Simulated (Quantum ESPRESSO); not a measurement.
# Collinear magnetic orders of CrTe with Quantum ESPRESSO, part 2 of 3

Aim: find out which collinear order of CrTe costs least.

Quantum ESPRESSO 7.5; PBE with U = 3.5 eV on Cr d (ortho-atomic projectors); plane waves with GBRV 1.5 PBE potentials, no spin-orbit coupling.

So far, absolute magnetization (μB): step 2 (run 1, typed as ferro ++) 9.02.

## Step 3: Run 2 (antiferro +−)

File pw.in:

```
&CONTROL
  calculation = 'scf'
  prefix = 'pwscf'
  outdir = './tmp'
  pseudo_dir = './pseudo'
  disk_io = 'nowf'
/
&SYSTEM
  ibrav = 0
  celldm(1) = 8
  nat = 4
  ntyp = 3
  ecutwfc = 40
  ecutrho = 280
  nbnd = 28
  occupations = 'smearing'
  smearing = 'fd'
  degauss = 0.00367493
  nspin = 2
  starting_magnetization(1) = 0.2143
  starting_magnetization(2) = -0.2143
  starting_magnetization(3) = 0
/
&ELECTRONS
  conv_thr = 8d-09
  electron_maxstep = 150
  mixing_beta = 0.3
/
ATOMIC_SPECIES
Cr1    51.9961 cr_pbe_v1.5.uspp.F.UPF
Cr2    51.9961 cr_pbe_v1.5.uspp.F.UPF
Te    127.6000 te_pbe_v1.uspp.F.UPF
CELL_PARAMETERS alat
   0.9403749627669    0.0000000000000    0.0000000000000
  -0.4701874813834    0.8143886068470    0.0000000000000
   0.0000000000000    0.0000000000000    1.4671361200063
ATOMIC_POSITIONS crystal
Cr1     0.0000000000    0.0000000000    0.0000000000
Cr2     0.0000000000    0.0000000000    0.5000000000
Te      0.3333333333    0.6666666667    0.2500000000
Te      0.6666666667    0.3333333333    0.7500000000
K_POINTS automatic
8 8 4 0 0 0
HUBBARD {ortho-atomic}
U Cr1-3d 3.5000
U Cr2-3d 3.5000
```

The run is started by

```
> OMP_NUM_THREADS=1 mpirun -n 4 pw.x -nk 4 -in pw.in > pw.out
```

The program printed:

```text
[banner, memory and clock lines left out]
Program PWSCF v.7.5 starts

     Message from routine setup:
     using ibrav=0 with symmetry is DISCOURAGED, use correct ibrav instead

     bravais-lattice index     =            0
     lattice parameter (alat)  =       8.0000  a.u.
     unit-cell volume          =     575.2718 (a.u.)^3
     number of atoms/cell      =            4
     number of atomic types    =            3
     number of electrons       =        40.00
     number of Kohn-Sham states=           28
     kinetic-energy cutoff     =      40.0000  Ry
     charge density cutoff     =     280.0000  Ry
     scf convergence threshold =      8.0E-09
     mixing beta               =       0.3000
     number of iterations used =            8  plain     mixing
     Exchange-correlation= SLA  PW   PBE  PBE
                           (   1   4   3   4   0   0   0)
     Hubbard projectors: ortho-atomic
     Hubbard parameters of DFT+U (Dudarev formulation) in eV:
     U(Cr1-3d) =  3.5000
     U(Cr2-3d) =  3.5000

     Internal variables: lda_plus_u =T, lda_plus_u_kind = 0

     Internal variables: orbital_resolved =F, hub_pot_fix =F, apply_U = F

     celldm(1)=   8.000000  celldm(2)=   0.000000  celldm(3)=   0.000000
     celldm(4)=   0.000000  celldm(5)=   0.000000  celldm(6)=   0.000000

     crystal axes: (cart. coord. in units of alat)
               a(1) = (   0.940375   0.000000   0.000000 )
               a(2) = (  -0.470187   0.814389   0.000000 )
               a(3) = (   0.000000   0.000000   1.467136 )

     reciprocal axes: (cart. coord. in units 2 pi/alat)
               b(1) = (  1.063406  0.613958 -0.000000 )
               b(2) = (  0.000000  1.227915  0.000000 )
               b(3) = (  0.000000 -0.000000  0.681600 )

     PseudoPot. # 1 for Cr read from file:
     cr_pbe_v1.5.uspp.F.UPF
     Pseudo is Ultrasoft + core correction, Zval = 14.0

     PseudoPot. # 2 for Cr read from file:
     cr_pbe_v1.5.uspp.F.UPF
     Pseudo is Ultrasoft + core correction, Zval = 14.0

     PseudoPot. # 3 for Te read from file:
     te_pbe_v1.uspp.F.UPF
     Pseudo is Ultrasoft + core correction, Zval =  6.0

     atomic species   valence    mass     pseudopotential
     Cr1              14.00    51.99610     Cr( 1.00)
     Cr2              14.00    51.99610     Cr( 1.00)
     Te                6.00   127.60000     Te( 1.00)

     Starting magnetic structure
     atomic species   magnetization
     Cr1             0.214
     Cr2            -0.214
     Te              0.000

     12 Sym. Ops., with inversion, found

   Cartesian axes

     site n.     atom                  positions (alat units)
         1        Cr1    tau(   1) = (   0.0000000   0.0000000   0.0000000  )
         2        Cr2    tau(   2) = (   0.0000000   0.0000000   0.7335681  )
         3        Te     tau(   3) = (  -0.0000000   0.5429257   0.3667840  )
         4        Te     tau(   4) = (   0.4701875   0.2714629   1.1003521  )

     number of k points=    35  Fermi-Dirac smearing, width (Ry)=  0.0037
                       cart. coord. in units 2pi/alat
        k(    1) = (   0.0000000   0.0000000   0.0000000), wk =   0.0039062
        k(    2) = (   0.0000000   0.0000000   0.1704000), wk =   0.0078125
        k(    3) = (   0.0000000   0.0000000  -0.3408000), wk =   0.0039062
        k(    4) = (   0.0000000   0.1534894   0.0000000), wk =   0.0234375
        k(    5) = (   0.0000000   0.1534894   0.1704000), wk =   0.0234375
        [... 30 further k-points ...]

     Dense  grid:    45405 G-vectors     FFT dimensions: (  45,  45,  64)

     Smooth grid:    19643 G-vectors     FFT dimensions: (  32,  32,  48)

     Check: negative core charge=   -0.000002
     Generating pointlists ...
     new r_m :   0.2703 (alat units)  2.1622 (a.u.) for type    1
     new r_m :   0.2703 (alat units)  2.1622 (a.u.) for type    2
     new r_m :   0.2703 (alat units)  2.1622 (a.u.) for type    3

     Initial potential from superposition of free atoms

     starting charge      37.9995, renormalised to      40.0000

     negative rho (up, down):  1.496E-03 1.496E-03

     STARTING HUBBARD OCCUPATIONS:

     =================== HUBBARD OCCUPATIONS ===================
     ------------------------ ATOM    1 ------------------------
     Tr[ns(  1)] (up, down, total) =   3.40000  0.00000  3.40000
     Atomic magnetic moment for atom   1 =   3.40000
     [... lines left out ...]
     ------------------------ ATOM    2 ------------------------
     Tr[ns(  2)] (up, down, total) =   0.00000  3.40000  3.40000
     Atomic magnetic moment for atom   2 =  -3.40000
     [... lines left out ...]
     Number of occupied Hubbard levels =    6.8000

     Atomic wfc used for Hubbard projectors are orthogonalized

     Starting wfcs are   28 randomized atomic wfcs

     Self-consistent Calculation

     iteration #  1     ecut=    40.00 Ry     beta= 0.30
     Davidson diagonalization with overlap
     ethr =  1.00E-02,  avg # of iterations =  5.4

     =================== HUBBARD OCCUPATIONS ===================
     ------------------------ ATOM    1 ------------------------
     Tr[ns(  1)] (up, down, total) =   3.62175  0.32649  3.94825
     Atomic magnetic moment for atom   1 =   3.29526
     [... lines left out ...]
     ------------------------ ATOM    2 ------------------------
     Tr[ns(  2)] (up, down, total) =   0.32663  3.62500  3.95163
     Atomic magnetic moment for atom   2 =  -3.29837
     [... lines left out ...]
     Number of occupied Hubbard levels =    7.8999

     negative rho (up, down):  1.608E-03 1.607E-03

     total energy              =    -403.24455212 Ry
     estimated scf accuracy    <       1.67703811 Ry

     total magnetization       =    -0.00 Bohr mag/cell
     absolute magnetization    =     6.78 Bohr mag/cell

     iteration #  2     ecut=    40.00 Ry     beta= 0.30
     Davidson diagonalization with overlap
     ethr =  4.19E-03,  avg # of iterations =  2.1

     negative rho (up, down):  1.470E-03 1.471E-03

     total energy              =    -403.67344769 Ry
     estimated scf accuracy    <       0.25930152 Ry

     total magnetization       =     0.01 Bohr mag/cell
     absolute magnetization    =     8.20 Bohr mag/cell

     [... further iterations left out ...]

     iteration # 14     ecut=    40.00 Ry     beta= 0.30
     Davidson diagonalization with overlap
     ethr =  7.51E-11,  avg # of iterations =  3.7

     negative rho (up, down):  5.524E-03 5.525E-03

     total energy              =    -403.73686043 Ry
     estimated scf accuracy    <          8.7E-09 Ry

     total magnetization       =     0.00 Bohr mag/cell
     absolute magnetization    =     8.53 Bohr mag/cell

     iteration # 15     ecut=    40.00 Ry     beta= 0.30
     Davidson diagonalization with overlap
     ethr =  2.17E-11,  avg # of iterations =  1.9

     negative rho (up, down):  5.524E-03 5.524E-03

     Magnetic moment per site  (integrated on atomic sphere of radius R)
     atom   1 (R=0.270)  charge= 12.6273  magn=  3.8117
     atom   2 (R=0.270)  charge= 12.6273  magn= -3.8116
     atom   3 (R=0.270)  charge=  3.4434  magn=  0.0000
     atom   4 (R=0.270)  charge=  3.4434  magn=  0.0000

     End of self-consistent calculation

     =================== HUBBARD OCCUPATIONS ===================
     ------------------------ ATOM    1 ------------------------
     Tr[ns(  1)] (up, down, total) =   4.38465  0.27855  4.66319
     Atomic magnetic moment for atom   1 =   4.10610
     [... lines left out ...]
     ------------------------ ATOM    2 ------------------------
     Tr[ns(  2)] (up, down, total) =   0.27863  4.38455  4.66318
     Atomic magnetic moment for atom   2 =  -4.10592
     [... lines left out ...]
     Number of occupied Hubbard levels =    9.3264

     [... lines left out ...]
     the Fermi energy is    10.8765 ev

!    total energy              =    -403.73686043 Ry
     estimated scf accuracy    <          3.1E-09 Ry
     smearing contrib. (-TS)   =      -0.00259595 Ry
     internal energy E=F+TS    =    -403.73426448 Ry

     The total energy is F=E-TS. E is the sum of the following terms:
     one-electron contribution =    -221.01970939 Ry
     hartree contribution      =     126.59882683 Ry
     xc contribution           =     -74.64871092 Ry
     ewald contribution        =    -234.85746225 Ry
     Hubbard energy            =       0.19279126 Ry

     total magnetization       =     0.00 Bohr mag/cell
     absolute magnetization    =     8.53 Bohr mag/cell

     convergence has been achieved in  15 iterations
```

Elapsed: 26 s, on 4 MPI ranks of Intel Xeon Platinum 8488C (Sapphire Rapids), shared host; peak memory 0.58 GiB; 1.7 min of CPU time.

Spin moment in the atom's sphere by atom:

| atom | spin moment in the atom's sphere (μB) |
| --- | --- |
| Cr1 | 3.81 |
| Cr2 | -3.81 |
| Te3 | 0.00 |
| Te4 | 0.00 |

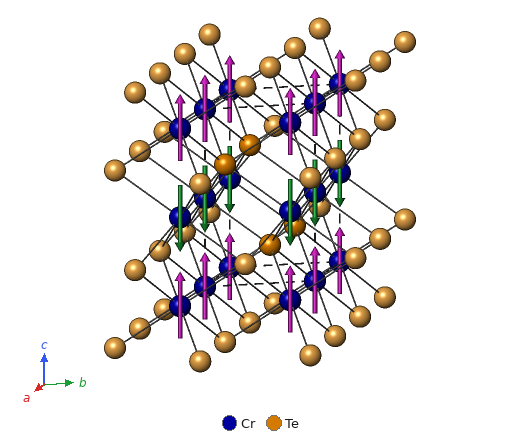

Spin moment in the atom's sphere as arrows, the longest 3.81 μB. Up and down stand for the sign. Arrows give size and sign along the axis of quantisation, drawn up and down the page. The two directions have two colours. 2×1×1 cells are drawn. Some periodic images of atoms are drawn too.

Read from the output:

```yaml
smearing_term_ts: 0.03532 eV
magnetization: 0 μB
absolute_magnetization: 8.531 μB
final_state: antiferromagnetic
```

## Step 4: Run 3 (antiferro q=(0,0,1/2) +−+−)

The cell is doubled to 8 atoms to hold this order. The wavevector q is in fractions of the reciprocal vectors of the crystal's primitive cell, as the cells of these inputs are built from it; moments change sign between cells as cos(2π q·R).

pw.in, as its differences from that of step 3:

```diff
@@ -10,3 +10,3 @@
   celldm(1) = 8
-  nat = 4
+  nat = 8
   ntyp = 3
@@ -14,3 +14,3 @@
   ecutrho = 280
-  nbnd = 28
+  nbnd = 52
   occupations = 'smearing'
@@ -24,3 +24,3 @@
 &ELECTRONS
-  conv_thr = 8d-09
+  conv_thr = 1.6d-08
   electron_maxstep = 150
@@ -35,3 +35,3 @@
   -0.4701874813834    0.8143886068470    0.0000000000000
-   0.0000000000000    0.0000000000000    1.4671361200063
+   0.0000000000000    0.0000000000000    2.9342722400127
 ATOMIC_POSITIONS crystal
@@ -39,6 +39,10 @@
 Cr2     0.0000000000    0.0000000000    0.5000000000
-Te      0.3333333333    0.6666666667    0.2500000000
-Te      0.6666666667    0.3333333333    0.7500000000
+Cr1     0.0000000000    0.0000000000    0.2500000000
+Cr2     0.0000000000    0.0000000000    0.7500000000
+Te      0.3333333333    0.6666666667    0.1250000000
+Te      0.3333333333    0.6666666667    0.6250000000
+Te      0.6666666667    0.3333333333    0.3750000000
+Te      0.6666666667    0.3333333333    0.8750000000
 K_POINTS automatic
-8 8 4 0 0 0
+8 8 2 0 0 0
 HUBBARD {ortho-atomic}
```

The program printed:

```text
     [... lines left out ...]
Program PWSCF v.7.5 starts
     [... lines left out ...]
     number of atoms/cell      =            8
     [... lines left out ...]
     number of electrons       =        80.00
     number of Kohn-Sham states=           52
     kinetic-energy cutoff     =      40.0000  Ry
     charge density cutoff     =     280.0000  Ry
     scf convergence threshold =      1.6E-08
     [... lines left out ...]
     12 Sym. Ops. (no inversion) found ( 6 have fractional translation)
     [... lines left out ...]
     number of k points=    20  Fermi-Dirac smearing, width (Ry)=  0.0037
     [... lines left out ...]
     iteration # 15     ecut=    40.00 Ry     beta= 0.30
     [... lines left out ...]
     Magnetic moment per site  (integrated on atomic sphere of radius R)
     atom   1 (R=0.270)  charge= 12.6353  magn=  3.8454
     atom   2 (R=0.270)  charge= 12.6353  magn= -3.8454
     atom   3 (R=0.270)  charge= 12.6353  magn=  3.8454
     atom   4 (R=0.270)  charge= 12.6353  magn= -3.8454
     atom   5 (R=0.270)  charge=  3.4439  magn= -0.1899
     atom   6 (R=0.270)  charge=  3.4439  magn=  0.1899
     atom   7 (R=0.270)  charge=  3.4657  magn=  0.0000
     atom   8 (R=0.270)  charge=  3.4657  magn=  0.0000
     [... lines left out ...]
     Tr[ns(  1)] (up, down, total) =   4.40943  0.26121  4.67064
     [... lines left out ...]
     Tr[ns(  2)] (up, down, total) =   0.26120  4.40943  4.67063
     [... lines left out ...]
     Tr[ns(  3)] (up, down, total) =   4.40943  0.26121  4.67064
     [... lines left out ...]
     Tr[ns(  4)] (up, down, total) =   0.26120  4.40943  4.67063
     [... lines left out ...]
     the Fermi energy is    11.0676 ev
!    total energy              =    -807.51136274 Ry
     estimated scf accuracy    <          7.4E-09 Ry
     smearing contrib. (-TS)   =      -0.00201239 Ry
     [... lines left out ...]
     total magnetization       =    -0.00 Bohr mag/cell
     absolute magnetization    =    17.57 Bohr mag/cell
     convergence has been achieved in  15 iterations
```

Elapsed: 67 s, on 4 MPI ranks; peak memory 1 GiB.

Spin moment in the atom's sphere by atom:

| atom | spin moment in the atom's sphere (μB) |
| --- | --- |
| Cr1 | 3.85 |
| Cr2 | -3.85 |
| Cr3 | 3.85 |
| Cr4 | -3.85 |
| Te5 | -0.19 |
| Te6 | 0.19 |
| Te7 | 0.00 |
| Te8 | 0.00 |

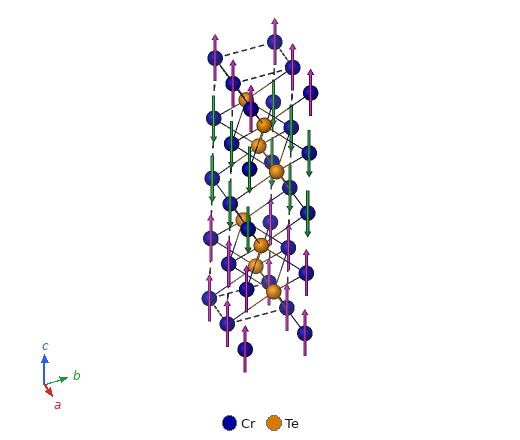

Spin moment in the atom's sphere as arrows, the longest 3.85 μB. Up and down stand for the sign. Arrows give size and sign along the axis of quantisation, drawn up and down the page. The two directions have two colours. Bonds to atoms that aren't drawn are left out. 2×1×1 cells are drawn. Some periodic images of atoms are drawn too.

Numbers from this step:

```
smearing term TS       : 0.02738 eV
magnetization          : 0 μB
absolute magnetization : 17.57 μB
final state            : antiferromagnetic
```

## Step 5: Start 4: antiferro q=(0,1/2,0) +−−+

The cell is doubled to 8 atoms to hold this order.

File pw.in:

```
&CONTROL
  calculation = 'scf'
  prefix = 'pwscf'
  outdir = './tmp'
  pseudo_dir = './pseudo'
  disk_io = 'nowf'
/
&SYSTEM
  ibrav = 0
  celldm(1) = 8
  nat = 8
  ntyp = 3
  ecutwfc = 40
  ecutrho = 280
  nbnd = 52
  occupations = 'smearing'
  smearing = 'fd'
  degauss = 0.00367493
  nspin = 2
  starting_magnetization(1) = 0.2143
  starting_magnetization(2) = -0.2143
  starting_magnetization(3) = 0
/
&ELECTRONS
  conv_thr = 1.6d-08
  electron_maxstep = 150
  mixing_beta = 0.3
/
ATOMIC_SPECIES
Cr1    51.9961 cr_pbe_v1.5.uspp.F.UPF
Cr2    51.9961 cr_pbe_v1.5.uspp.F.UPF
Te    127.6000 te_pbe_v1.uspp.F.UPF
CELL_PARAMETERS alat
   0.9403749627669    0.0000000000000    0.0000000000000
  -0.9403749627669    1.6287772136941    0.0000000000000
   0.0000000000000    0.0000000000000    1.4671361200063
ATOMIC_POSITIONS crystal
Cr1     0.0000000000    0.0000000000    0.0000000000
Cr2     0.0000000000    0.5000000000    0.0000000000
Cr2     0.0000000000    0.0000000000    0.5000000000
Cr1     0.0000000000    0.5000000000    0.5000000000
Te      0.3333333333    0.3333333334    0.2500000000
Te      0.3333333333    0.8333333333    0.2500000000
Te      0.6666666667    0.1666666666    0.7500000000
Te      0.6666666667    0.6666666666    0.7500000000
K_POINTS automatic
8 4 4 0 0 0
HUBBARD {ortho-atomic}
U Cr1-3d 3.5000
U Cr2-3d 3.5000
```

The program printed:

```text
     [... lines left out ...]
Program PWSCF v.7.5 starts
     [... lines left out ...]
     number of atoms/cell      =            8
     [... lines left out ...]
     number of electrons       =        80.00
     number of Kohn-Sham states=           52
     kinetic-energy cutoff     =      40.0000  Ry
     charge density cutoff     =     280.0000  Ry
     scf convergence threshold =      1.6E-08
     [... lines left out ...]
      8 Sym. Ops., with inversion, found ( 4 have fractional translation)
     [... lines left out ...]
     number of k points=    39  Fermi-Dirac smearing, width (Ry)=  0.0037
     [... lines left out ...]
     iteration # 17     ecut=    40.00 Ry     beta= 0.30
     [... lines left out ...]
     Magnetic moment per site  (integrated on atomic sphere of radius R)
     atom   1 (R=0.270)  charge= 12.6320  magn=  3.8234
     atom   2 (R=0.270)  charge= 12.6320  magn= -3.8234
     atom   3 (R=0.270)  charge= 12.6320  magn= -3.8234
     atom   4 (R=0.270)  charge= 12.6320  magn=  3.8234
     atom   5 (R=0.270)  charge=  3.4568  magn=  0.0000
     atom   6 (R=0.270)  charge=  3.4568  magn=  0.0000
     atom   7 (R=0.270)  charge=  3.4568  magn=  0.0000
     atom   8 (R=0.270)  charge=  3.4568  magn=  0.0000
     [... lines left out ...]
     Tr[ns(  1)] (up, down, total) =   4.40219  0.26598  4.66818
     [... lines left out ...]
     Tr[ns(  2)] (up, down, total) =   0.26599  4.40217  4.66816
     [... lines left out ...]
     Tr[ns(  3)] (up, down, total) =   0.26599  4.40217  4.66816
     [... lines left out ...]
     Tr[ns(  4)] (up, down, total) =   4.40219  0.26598  4.66818
     [... lines left out ...]
     the Fermi energy is    10.9634 ev
!    total energy              =    -807.51232110 Ry
     estimated scf accuracy    <          2.2E-09 Ry
     smearing contrib. (-TS)   =      -0.00248091 Ry
     [... lines left out ...]
     total magnetization       =     0.00 Bohr mag/cell
     absolute magnetization    =    17.38 Bohr mag/cell
     convergence has been achieved in  17 iterations
```

Wall time 2.1 min (4 MPI ranks); peak memory 1.4 GiB.

Numbers from this step:

* smearing term TS: 0.03375 eV
* magnetization: 0 μB
* absolute magnetization: 17.38 μB
* final state: antiferromagnetic
* largest moment: 3.823 μB

(Part 2 of 3 ends here.)

[Logs and program files are shortened in this print: banners, set-up blocks, solver, clock and traceback lines can be left out without a mark of their own.]

[Logs are printed without paths, hosts, clocks, repeated set-up lines and the standing remarks that a program may print on its own settings, such as how far it seeks lower states.]

[Hosts, paths, dates, database ids (printed as entryN), source tags and the programs' standing remarks are cut or masked in the printed files.]

[Where a cell is said to come from a database of computed structures, the database is the Materials Project.]
